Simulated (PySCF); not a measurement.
# CH6GaN (SMILES [CH3][GaH][NH2]): B2PLYP/def2-SVP

What is the vertical ionisation energy of CH6GaN at B2PLYP/def2-SVP? 

Program for the calculation: PySCF 2.14.0.

### 1 The structure to begin with

CH6GaN: 9 atoms, total charge 0, spin state singlet. As SMILES, `[CH3][GaH][NH2]`. The coordinates come from a PBE0-D4/def2-TZVP relaxation.

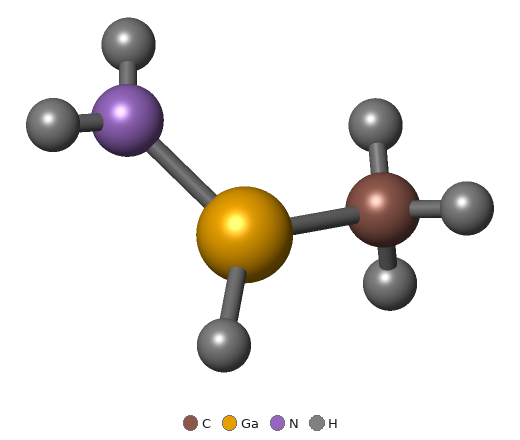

The structure, seen from a chosen angle (carbon brown, gallium amber, nitrogen purple, hydrogen grey).

### 2 The energy at B2PLYP/def2-SVP

The input, input.py:

```python
from pyscf import gto, dft, mp

system = gto.M(
    atom='''
C     -0.279100     0.944700    -1.124800
Ga     0.513400    -0.531900    -0.104400
N     -0.068200    -0.807600     1.596800
H     -0.756000     0.568300    -2.033100
H      0.493400     1.652200    -1.435600
H     -1.026300     1.483500    -0.540100
H      1.617900    -1.521300    -0.608700
H      0.276500    -1.536600     2.197700
H     -0.771600    -0.251300     2.052200
''',
    verbose=4,
    spin=0,
    max_memory=1860,
    basis='def2-svp',
)

ks = dft.RKS(system)
ks.xc = '0.53*HF + 0.47*B88, 0.73*LYP'
ks.grids.level = 5
ks.conv_tol = 1e-10
ks.kernel()
if not ks.converged:
    ks = ks.newton().run(ks.mo_coeff, ks.mo_occ)

pt = mp.MP2(ks, frozen=11).run()
etot = ks.e_tot + 0.27 * pt.e_corr
print('PT2 part  %.8f' % (0.27 * pt.e_corr))
print(f'total energy: {etot:.8f} hartree')
```

Launch:

```console
$ OMP_NUM_THREADS=1 python input.py
```

Log:

```text
PySCF version 2.14.0

[INPUT] num. atoms = 9
[INPUT] num. electrons = 50
[INPUT] charge = 0
[INPUT] spin (= nelec alpha-beta = 2S) = 0
[INPUT] symmetry False subgroup None
[INPUT] Mole.unit = angstrom
[INPUT] Symbol           X                Y                Z      unit          X                Y                Z       unit  Magmom
[INPUT]  1 C     -0.279100000000   0.944700000000  -1.124800000000 AA   -0.527422561366   1.785224269877  -2.125563944911 Bohr   0.0
[INPUT]  2 Ga     0.513400000000  -0.531900000000  -0.104400000000 AA    0.970185392352  -1.005145325656  -0.197287407405 Bohr   0.0
[INPUT]  3 N     -0.068200000000  -0.807600000000   1.596800000000 AA   -0.128879321695  -1.526142818199   3.017514675705 Bohr   0.0
[INPUT]  4 H     -0.756000000000   0.568300000000  -2.033100000000 AA   -1.428632950171   1.073931356590  -3.842002183853 Bohr   0.0
[INPUT]  5 H      0.493400000000   1.652200000000  -1.435600000000 AA    0.932390869860   3.122205503006  -2.712890824426 Bohr   0.0
[INPUT]  6 H     -1.026300000000   1.483500000000  -0.540100000000 AA   -1.939425921641   2.803408705792  -1.020641079878 Bohr   0.0
[INPUT]  7 H      1.617900000000  -1.521300000000  -0.608700000000 AA    3.057387896934  -2.874840353301  -1.150276292023 Bohr   0.0
[INPUT]  8 H      0.276500000000  -1.536600000000   2.197700000000 AA    0.522509273442  -2.903753163007   4.153051103957 Bohr   0.0
[INPUT]  9 H     -0.771600000000  -0.251300000000   2.052200000000 AA   -1.458112677714  -0.474888175103   3.878095952832 Bohr   0.0

nuclear repulsion = 188.630644617127
number of shells = 42
number of NR pGTOs = 164
number of NR cGTOs = 90
basis = def2-svp
ecp = {}

******** <class 'pyscf.dft.rks.RKS'> ********
method = RKS
initial guess = minao
damping factor = 0
level_shift factor = 0
DIIS = <class 'pyscf.scf.diis.CDIIS'>
diis_start_cycle = 1
diis_space = 8
diis_damp = 0
SCF conv_tol = 1e-10
SCF conv_tol_grad = None
SCF max_cycles = 50
direct_scf = True
direct_scf_tol = 1e-13
XC library pyscf.dft.libxc version 7.0.0
    S. Lehtola, C. Steigemann, M. J.T. Oliveira, and M. A.L. Marques.,  SoftwareX 7, 1–5 (2018)
XC functionals = 0.53*HF + 0.47*B88, 0.73*LYP
    A. D. Becke.,  Phys. Rev. A 38, 3098 (1988)
    C. Lee, W. Yang, and R. G. Parr.,  Phys. Rev. B 37, 785 (1988)
    B. Miehlich, A. Savin, H. Stoll, and H. Preuss.,  Chem. Phys. Lett. 157, 200 (1989)
radial grids:
    Treutler-Ahlrichs [JCP 102, 346 (1995); DOI:10.1063/1.469408] (M4) radial grids

becke partition: Becke, JCP 88, 2547 (1988); DOI:10.1063/1.454033
pruning grids: <function nwchem_prune>
grids dens level: 5
symmetrized grids: False
atomic radii adjust function: <function treutler_atomic_radii_adjust>
small_rho_cutoff = 0
Set gradient conv threshold to 1e-05
Initial guess from minao.
tot grids = 271608
init E= -2019.7988917235
  HOMO = -0.310833533162486  LUMO = -0.0125646419923053  gap/eV = 8.11631
cycle= 1 E= -2020.30824405989  delta_E= -0.509  |g|= 0.495  |ddm|=  2.8
  HOMO = -0.227681035981324  LUMO = 0.0402043790774838  gap/eV = 7.28953
cycle= 2 E= -2020.30520583826  delta_E= 0.00304  |g|= 0.527  |ddm|= 0.704
  HOMO = -0.310333747582568  LUMO = 0.0327630599325408  gap/eV = 9.33614
cycle= 3 E= -2020.35737841507  delta_E= -0.0522  |g|= 0.0413  |ddm|= 0.373
  HOMO = -0.300118494660608  LUMO = 0.0335503613675057  gap/eV = 9.07959
cycle= 4 E= -2020.35772173223  delta_E= -0.000343  |g|= 0.0241  |ddm|= 0.0543
  HOMO = -0.303195471880493  LUMO = 0.033717439730705  gap/eV = 9.16787
cycle= 5 E= -2020.3578607676  delta_E= -0.000139  |g|= 0.00237  |ddm|= 0.0209
  HOMO = -0.303000416872133  LUMO = 0.0339897578080697  gap/eV = 9.16997
cycle= 6 E= -2020.35786188921  delta_E= -1.12e-06  |g|= 0.000957  |ddm|= 0.00325
  HOMO = -0.303149618389653  LUMO = 0.0339266890297849  gap/eV = 9.17231
cycle= 7 E= -2020.35786205358  delta_E= -1.64e-07  |g|= 0.000214  |ddm|= 0.000906
  HOMO = -0.303139698705638  LUMO = 0.0339168582276059  gap/eV = 9.17178
cycle= 8 E= -2020.35786206693  delta_E= -1.33e-08  |g|= 3.12e-05  |ddm|= 0.00025
  HOMO = -0.303134240148819  LUMO = 0.0339225726370915  gap/eV = 9.17178
cycle= 9 E= -2020.35786206752  delta_E= -5.93e-10  |g|= 8.02e-06  |ddm|= 6.81e-05
  HOMO = -0.303135389429678  LUMO = 0.0339221297786989  gap/eV = 9.17180
cycle= 10 E= -2020.35786206757  delta_E= -4.5e-11  |g|= 1.99e-06  |ddm|= 1.77e-05
  HOMO = -0.303135496677692  LUMO = 0.0339223826345614  gap/eV = 9.17181
Extra cycle  E= -2020.35786206756  delta_E= 8.19e-12  |g|= 1.22e-06  |ddm|= 4.45e-06
converged SCF energy = -2020.35786206756

******** <class 'pyscf.mp.mp2.RMP2'> ********
nocc = 14, nmo = 79
frozen orbitals 11
E(RMP2) = -2021.02170800157  E_corr = -0.66384593400673
E(SCS-RMP2) = -2021.00189006389  E_corr = -0.644027996327966
E_corr(same-spin) = -0.176062066707819
E_corr(oppo-spin) = -0.487783867298911
PT2 part  -0.17923840
total energy: -2020.53710047 hartree
```

Run time: 16 s. Hardware: 1 thread of Intel Xeon Platinum 8488C (Sapphire Rapids), shared host; peak memory 0.46 GiB.

### 3 The doublet cation

The input, mol.xyz:

```xyz
9
CH6GaN
C     -0.279100     0.944700    -1.124800
Ga     0.513400    -0.531900    -0.104400
N     -0.068200    -0.807600     1.596800
H     -0.756000     0.568300    -2.033100
H      0.493400     1.652200    -1.435600
H     -1.026300     1.483500    -0.540100
H      1.617900    -1.521300    -0.608700
H      0.276500    -1.536600     2.197700
H     -0.771600    -0.251300     2.052200
```

The input, run.py:

```python
from pyscf import gto, dft, mp

system = gto.Mole()
system.atom = 'mol.xyz'
system.verbose = 3
system.charge = 1
system.basis = 'def2-svp'
system.spin = 1
system.max_memory = 1860
system.build()

mf = dft.UKS(system, xc='0.53*HF + 0.47*B88, 0.73*LYP')
mf.grids.level = 5
mf.conv_tol = 1e-10
mf.kernel()
if not mf.converged:
    mf = mf.newton().run(mf.mo_coeff, mf.mo_occ)

pt = mp.MP2(mf, frozen=11).run()
energy = mf.e_tot + 0.27 * pt.e_corr
print('PT2 part  %.8f' % (0.27 * pt.e_corr))
print('Final energy', energy)
```

Launch:

```console
$ OMP_NUM_THREADS=1 python run.py
```

Log:

```text
WARN: HOMO -0.310833533162486 >= LUMO -0.310833533162485

converged SCF energy = -2020.03198344814  <S^2> = 0.75460668  2S+1 = 2.0046014
E(UMP2) = -2020.63011728738  E_corr = -0.598133839240893
E(SCS-UMP2) = -2020.61471675863  E_corr = -0.582733310496122
PT2 part  -0.16149614
Final energy -2020.1934795847308
```

It took 33 s on 1 thread of Intel Xeon Platinum 8488C (Sapphire Rapids), shared host; peak memory 0.48 GiB.

### 4 Summary of results

Level: B2PLYP/def2-SVP, 11 core orbitals frozen.

| quantity | value |
| --- | --- |
| singlet CH6GaN: total energy | -2020.53710 Eh |
| singlet CH6GaN: dipole moment (SCF part) | 0.90 D |
| singlet CH6GaN: HOMO energy (SCF part's orbitals) | -8.25 eV |
| singlet CH6GaN: LUMO energy (SCF part's orbitals) | 0.92 eV |
| singlet CH6GaN: HOMO–LUMO gap (SCF part's orbitals) | 9.17 eV |
| doublet cation: total energy | -2020.19348 Eh |
| doublet cation: HOMO energy (SCF part's orbitals) (highest over α and β) | -14.19 eV |
| doublet cation: LUMO energy (SCF part's orbitals) (lowest over α and β) | -9.72 eV |
| doublet cation: ⟨S²⟩ | 0.755 |
| vertical ionisation energy (to the doublet cation) | 9.350 eV |

In words: The vertical ionisation energy comes to 9.35 eV (216 kcal/mol). The negative HOMO energy of the first species, 8.25 eV, lies 1.10 eV below that difference. Mulliken charges (singlet CH6GaN) run from -0.45 on N3 to +0.52 on Ga2; they depend strongly on the basis.
